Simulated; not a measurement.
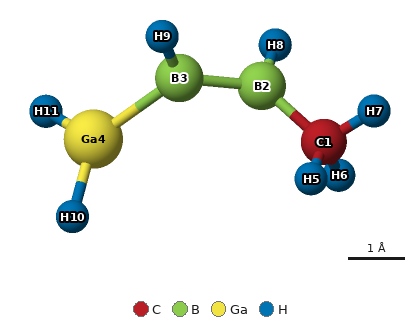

The input geometry (ball-and-stick view, seen on its broad side; atoms are numbered from 1 in the order of the input). Sticks mark near contacts. Bond lengths as drawn: B–B 1.62 Å, B–C 1.57 Å, B–Ga 2.07 Å, B–H 1.20 to 1.21 Å, C–H 1.09 to 1.10 Å and Ga–H 1.57 to 1.58 Å.

**CH$_{7}$B$_{2}$Ga: molecular dynamics (part 1 of 2)**

The run: molecular dynamics of CH$_{7}$B$_{2}$Ga. Method and program: RKS PBE/6-31G*.

The geometry comes from this level: PBE0-D4/def2-TZVP. Figures and captions count atoms from 1; the log counts them from 0 in places.

## Input file
```yaml
crystal:
  periodic: [false, false, false]
  atoms:
    - {symbol: C, position_ang: [-1.449632, 1.210376, 0.291075]}
    - {symbol: B, position_ang: [-0.814370, -0.209551, 0.477997]}
    - {symbol: B, position_ang: [0.741743, -0.608418, 0.663490]}
    - {symbol: Ga, position_ang: [1.938338, -0.959080, -0.992123]}
    - {symbol: H, position_ang: [-0.760286, 2.053692, 0.344455]}
    - {symbol: H, position_ang: [-1.976929, 1.251064, -0.670144]}
    - {symbol: H, position_ang: [-2.232601, 1.350774, 1.046106]}
    - {symbol: H, position_ang: [-1.569494, -1.153771, 0.412755]}
    - {symbol: H, position_ang: [1.282529, -0.764642, 1.725315]}
    - {symbol: H, position_ang: [2.781808, 0.206910, -1.634912]}
    - {symbol: H, position_ang: [2.058874, -2.377375, -1.664015]}
basis:
  gaussian: {orbitals: "6-31G*"}
hamiltonian: {xc: {name: PBE}}
md: {timestep: 0.5 fs, n_steps: 20, ensemble: nvt_langevin, temperature: 1000, initial_velocities: maxwell_boltzmann, friction: 0.01, seed: 339}
```

Run on 4 threads of Arm Neoverse V1, 23 GiB of memory available, shared host.

Command:
```bash
dft run in.yaml --threads 4 --pin off --events-out ev --progress --plain --max-ram 10444MiB
```

## What the program printed
```
Functional definition: PBE
  name "PBE"
  cite "Perdew, Burke & Ernzerhof, Phys. Rev. Lett. 77, 3865 (1996) doi:10.1103/PhysRevLett.77.3865"
  parent pbe
  parameter kappa = 0.804
  parameter beta = 0.06672455060314922
  exchange = pbe_x(kappa = kappa, mu = beta*pi^2/3)
  correlation = pbe_c(beta = beta)
1157 factors; their error is unknown
mean field evaluation 1: about -54853.3002 eV, gradient 5.6e1 eV
mean field evaluation 2: about -54831.4772 eV, gradient 1.0e2 eV
mean field evaluation 4: about -54860.1328 eV, gradient 7.2e0 eV
mean field evaluation 8: about -54860.3041 eV, gradient 2.9e-1 eV
mean field evaluation 16: about -54860.2436 eV, gradient 2.6e-4 eV
mean field -54860.24355982 eV, -2016.0767652146 hartree, gradient 2.8e-5 eV, S^2 0.000000; 0 other end points of the search recorded, 0 dependent functions left out
the calculation of the forces begins
reference -54860.24361019 eV, -2016.0767670660 hartree; 27, 27 occupied and 67, 67 virtual orbitals, 1157 factors
md step     0: t =     0.00 fs  T =   909.1 K  F+E_penalty+E_count = -54860.24355982 eV  E_kin = 1.292600 eV  (28 SCF iters)
these checks for a lower state are left out or cut short: starts, cluster_reference, orbital_swaps, neighbouring_geometries, increment
1157 factors; their error is unknown
mean field -54860.23048513 eV, -2016.0762847289 hartree, gradient 7.7e-6 eV, S^2 0.000000; 0 other end points of the search recorded, 0 dependent functions left out
[... from here on the field's lines of each further geometry are left out, up to the last ...]
md step     1: t =     0.50 fs  T =   963.3 K  F+E_penalty+E_count = -54860.23048513 eV  E_kin = 1.369677 eV  (30 SCF iters)
md step     2: t =     1.00 fs  T =   917.0 K  F+E_penalty+E_count = -54860.16722515 eV  E_kin = 1.303823 eV  (29 SCF iters)
md step     3: t =     1.50 fs  T =   852.8 K  F+E_penalty+E_count = -54860.07262547 eV  E_kin = 1.212586 eV  (29 SCF iters)
md step     4: t =     2.00 fs  T =   793.0 K  F+E_penalty+E_count = -54859.96620732 eV  E_kin = 1.127582 eV  (28 SCF iters)
md step     5: t =     2.50 fs  T =   792.2 K  F+E_penalty+E_count = -54859.86486409 eV  E_kin = 1.126393 eV  (28 SCF iters)
md step     6: t =     3.00 fs  T =   692.0 K  F+E_penalty+E_count = -54859.78524826 eV  E_kin = 0.983968 eV  (28 SCF iters)
md step     7: t =     3.50 fs  T =   647.0 K  F+E_penalty+E_count = -54859.73392002 eV  E_kin = 0.919956 eV  (29 SCF iters)
md step     8: t =     4.00 fs  T =   675.0 K  F+E_penalty+E_count = -54859.71513525 eV  E_kin = 0.959791 eV  (28 SCF iters)
md step     9: t =     4.50 fs  T =   668.6 K  F+E_penalty+E_count = -54859.72553049 eV  E_kin = 0.950643 eV  (28 SCF iters)
md step    10: t =     5.00 fs  T =   652.6 K  F+E_penalty+E_count = -54859.74829959 eV  E_kin = 0.927879 eV  (28 SCF iters)
md step    11: t =     5.50 fs  T =   628.8 K  F+E_penalty+E_count = -54859.76707882 eV  E_kin = 0.894058 eV  (28 SCF iters)
md step    12: t =     6.00 fs  T =   631.7 K  F+E_penalty+E_count = -54859.77690783 eV  E_kin = 0.898235 eV  (29 SCF iters)
md step    13: t =     6.50 fs  T =   635.1 K  F+E_penalty+E_count = -54859.77820201 eV  E_kin = 0.902986 eV  (29 SCF iters)
md step    14: t =     7.00 fs  T =   677.7 K  F+E_penalty+E_count = -54859.76545464 eV  E_kin = 0.963625 eV  (28 SCF iters)
md step    15: t =     7.50 fs  T =   685.8 K  F+E_penalty+E_count = -54859.73511833 eV  E_kin = 0.975174 eV  (28 SCF iters)
md step    16: t =     8.00 fs  T =   610.9 K  F+E_penalty+E_count = -54859.70183830 eV  E_kin = 0.868579 eV  (28 SCF iters)
md step    17: t =     8.50 fs  T =   648.9 K  F+E_penalty+E_count = -54859.67648956 eV  E_kin = 0.922655 eV  (28 SCF iters)
md step    18: t =     9.00 fs  T =   626.8 K  F+E_penalty+E_count = -54859.66791840 eV  E_kin = 0.891273 eV  (28 SCF iters)
md step    19: t =     9.50 fs  T =   641.0 K  F+E_penalty+E_count = -54859.67938681 eV  E_kin = 0.911359 eV  (28 SCF iters)
the calculation of the forces begins
reference -54859.69261796 eV, -2016.0565184748 hartree; 27, 27 occupied and 67, 67 virtual orbitals, 1157 factors
1157 factors; their error is unknown
mean field evaluation 192: about -54859.6925 eV, gradient 2.5e-1 eV
mean field -54859.69256689 eV, -2016.0565165979 hartree, gradient 1.1e-5 eV, S^2 0.000000; 1 other end points of the search recorded, 0 dependent functions left out
the calculation of the forces begins
reference -54859.69261796 eV, -2016.0565184748 hartree; 27, 27 occupied and 67, 67 virtual orbitals, 1157 factors
md step    20: t =    10.00 fs  T =   659.9 K  F+E_penalty+E_count = -54859.69256689 eV  E_kin = 0.938263 eV  (28 SCF iters)
```

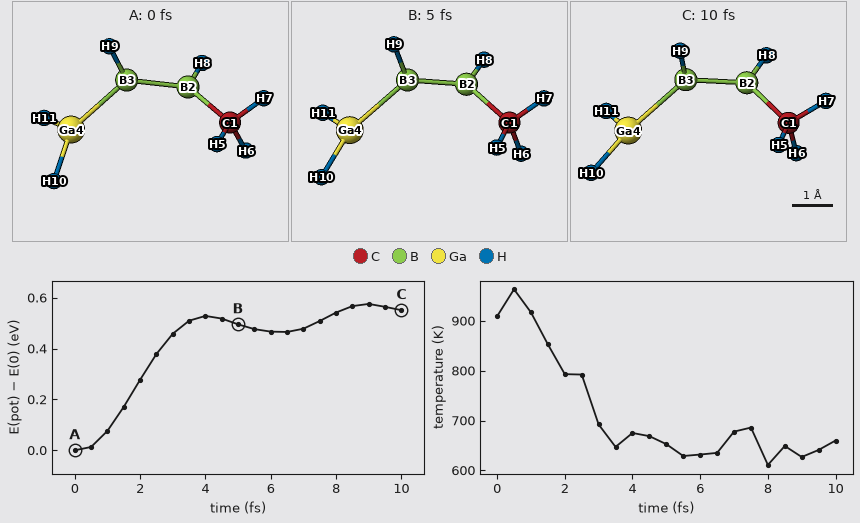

Frames of the molecular dynamics (ball-and-stick, seen at a tilt) above the curves, on which the letters mark them. The trajectory kept here has 21 frames over 10 fs. The temperature starts at 909 K, ranges from 611 to 963 K and averages 645 K over the second half. The potential energy ends 0.551 eV above its first value. After an unweighted best fit of the last frame on the first, the root-mean-square displacement is 0.21 Å, and H10 has moved furthest (0.46 Å).

```
Total energy: -54859.69261796 eV, -2016.0565184748 hartree
Atom 0 at    -1.438196     1.300927     0.269555 Å, force    -1.165384    -1.379770     1.081085 eV/Å
Atom 1 at    -0.873428    -0.184291     0.543373 Å, force    -1.813916     0.305397    -1.174830 eV/Å
Atom 2 at     0.610544    -0.699823     0.590778 Å, force     0.420280     0.773026    -2.038431 eV/Å
Atom 3 at     1.950963    -0.953663    -0.991260 Å, force     0.363664    -0.696295     0.748313 eV/Å
Atom 4 at    -0.802009     2.134167     0.362185 Å, force     1.468972     1.262247     0.485648 eV/Å
Atom 5 at    -1.735056     1.346427    -0.780909 Å, force    -0.575352    -0.309112    -0.407571 eV/Å
Atom 6 at    -2.331044     1.485442     0.936781 Å, force     0.384913    -0.084935    -0.727271 eV/Å
Atom 7 at    -1.778814    -1.042990     0.541938 Å, force     0.384695     0.311851     0.195721 eV/Å
Atom 8 at     0.901291    -0.634546     1.685592 Å, force     1.076951    -0.371303     2.098513 eV/Å
Atom 9 at     3.277894    -0.151487    -1.430913 Å, force    -0.519369     0.105067    -0.010845 eV/Å
Atom 10 at     1.879676    -2.445826    -1.566715 Å, force    -0.025453     0.083826    -0.250333 eV/Å
Dipole moment:    -0.145704     0.213434     0.048742 e Å
```

## Trajectory as extended XYZ (Å, eV, eV/Å), 19 of the 21 frames kept, from step=0 to step=20
```
11
Properties=species:S:1:pos:R:3:forces:R:3 step=0 time_fs=0.0 energy=-54860.24356 temperature=909.1
C    -1.4496    1.2104    0.2911    0.0318  -0.0608   0.0213
B    -0.8144   -0.2096    0.4780    0.1941  -0.0696  -0.0053
B     0.7417   -0.6084    0.6635    0.0122  -0.0156  -0.1838
Ga    1.9383   -0.9591   -0.9921   -0.1263   0.0289   0.2298
H    -0.7603    2.0537    0.3445    0.2177   0.2966   0.0153
H    -1.9769    1.2511   -0.6701   -0.1701   0.0173  -0.3079
H    -2.2326    1.3508    1.0461   -0.2535   0.0529   0.2413
H    -1.5695   -1.1538    0.4128   -0.1653  -0.1768  -0.0046
H     1.2825   -0.7646    1.7253    0.1346  -0.0393   0.1910
H     2.7818    0.2069   -1.6349    0.1040   0.1311  -0.0943
H     2.0589   -2.3774   -1.6640    0.0205  -0.1647  -0.1029
11
Properties=species:S:1:pos:R:3:forces:R:3 step=1 time_fs=0.5 energy=-54860.23049 temperature=963.3
C    -1.4498    1.2133    0.2903    0.8045   0.4392  -0.2520
B    -0.8133   -0.2120    0.4821   -0.0585   0.1554  -0.0917
B     0.7307   -0.6133    0.6585    0.5173  -0.0857   0.3431
Ga    1.9396   -0.9584   -0.9923   -0.1614  -0.3312   0.1946
H    -0.7471    2.0806    0.3466   -0.2995  -0.3776  -0.0234
H    -1.9679    1.2548   -0.6806   -0.1105   0.0059  -0.1793
H    -2.2267    1.3513    1.0363   -0.5245   0.1201   0.4672
H    -1.5774   -1.1449    0.4220   -0.2082  -0.2393  -0.0020
H     1.2761   -0.7570    1.7501   -0.1061   0.0048  -0.3362
H     2.8056    0.1838   -1.6264    0.1508   0.2130  -0.1370
H     2.0498   -2.4022   -1.6665   -0.0040   0.0954   0.0166
11
Properties=species:S:1:pos:R:3:forces:R:3 step=2 time_fs=1.0 energy=-54860.16722 temperature=917.0
C    -1.4502    1.2163    0.2886    1.4807   0.8342  -0.5214
B    -0.8122   -0.2141    0.4865   -0.3399   0.3643  -0.1845
B     0.7196   -0.6181    0.6536    0.9896  -0.1421   0.7952
Ga    1.9410   -0.9577   -0.9926   -0.1921  -0.6426   0.1744
H    -0.7332    2.1060    0.3479   -0.7278  -0.9367  -0.0509
H    -1.9580    1.2601   -0.6921   -0.0538  -0.0118  -0.0513
H    -2.2224    1.3524    1.0256   -0.7818   0.1889   0.6823
H    -1.5856   -1.1365    0.4315   -0.2378  -0.2851   0.0030
H     1.2676   -0.7501    1.7753   -0.3002   0.0296  -0.7927
H     2.8306    0.1624   -1.6172    0.1861   0.2752  -0.1703
H     2.0420   -2.4268   -1.6676   -0.0230   0.3261   0.1161
11
Properties=species:S:1:pos:R:3:forces:R:3 step=3 time_fs=1.5 energy=-54860.07263 temperature=852.8
C    -1.4509    1.2198    0.2866    2.0254   1.1094  -0.8038
B    -0.8115   -0.2154    0.4910   -0.6510   0.5225  -0.2821
B     0.7088   -0.6226    0.6487    1.4051  -0.1819   1.1602
Ga    1.9422   -0.9571   -0.9931   -0.2050  -0.8858   0.1590
H    -0.7206    2.1286    0.3465   -1.0521  -1.3595  -0.0591
H    -1.9486    1.2661   -0.7046    0.0054  -0.0372   0.0931
H    -2.2198    1.3549    1.0148   -1.0151   0.2573   0.8758
H    -1.5950   -1.1298    0.4404   -0.2308  -0.2869   0.0135
H     1.2568   -0.7430    1.7991   -0.4429   0.0364  -1.1644
H     2.8569    0.1432   -1.6083    0.1982   0.3056  -0.1860
H     2.0349   -2.4495   -1.6680   -0.0369   0.5199   0.1938
11
Properties=species:S:1:pos:R:3:forces:R:3 step=4 time_fs=2.0 energy=-54859.96621 temperature=793.0
C    -1.4512    1.2238    0.2847    2.4165   1.2840  -1.0371
B    -0.8113   -0.2156    0.4955   -0.9719   0.6268  -0.3744
B     0.6984   -0.6269    0.6439    1.7713  -0.2054   1.4573
Ga    1.9432   -0.9568   -0.9936   -0.2034  -1.0749   0.1491
H    -0.7101    2.1478    0.3422   -1.2783  -1.6546  -0.0393
H    -1.9373    1.2717   -0.7168    0.0423  -0.0659   0.2231
H    -2.2195    1.3577    1.0054   -1.1800   0.3192   1.0012
H    -1.6055   -1.1239    0.4480   -0.1933  -0.2524   0.0281
H     1.2451   -0.7348    1.8213   -0.5493   0.0285  -1.4707
H     2.8848    0.1244   -1.5991    0.1935   0.3171  -0.1901
H     2.0280   -2.4696   -1.6680   -0.0476   0.6776   0.2528
11
Properties=species:S:1:pos:R:3:forces:R:3 step=6 time_fs=3.0 energy=-54859.78525 temperature=692.0
C    -1.4510    1.2327    0.2813    2.5819   1.4369  -1.2057
B    -0.8119   -0.2150    0.5047   -1.5708   0.8390  -0.5586
B     0.6774   -0.6362    0.6340    2.4123  -0.2080   1.8557
Ga    1.9447   -0.9561   -0.9938   -0.1964  -1.3665   0.1380
H    -0.7005    2.1721    0.3290   -1.4489  -1.9113   0.0705
H    -1.9114    1.2898   -0.7415    0.0648  -0.1650   0.4887
H    -2.2278    1.3645    0.9960   -1.1309   0.3714   0.8804
H    -1.6239   -1.1114    0.4621   -0.1515  -0.2127   0.0580
H     1.2197   -0.7163    1.8547   -0.6676  -0.0239  -1.8795
H     2.9401    0.0842   -1.5838    0.1675   0.3266  -0.1825
H     2.0138   -2.5040   -1.6665   -0.0606   0.9136   0.3348
```

Timing: the run behind this (11 atoms in its input) took 21 s of wall time on 4 threads of Arm Neoverse V1. The machine was shared, and the program was a development build.
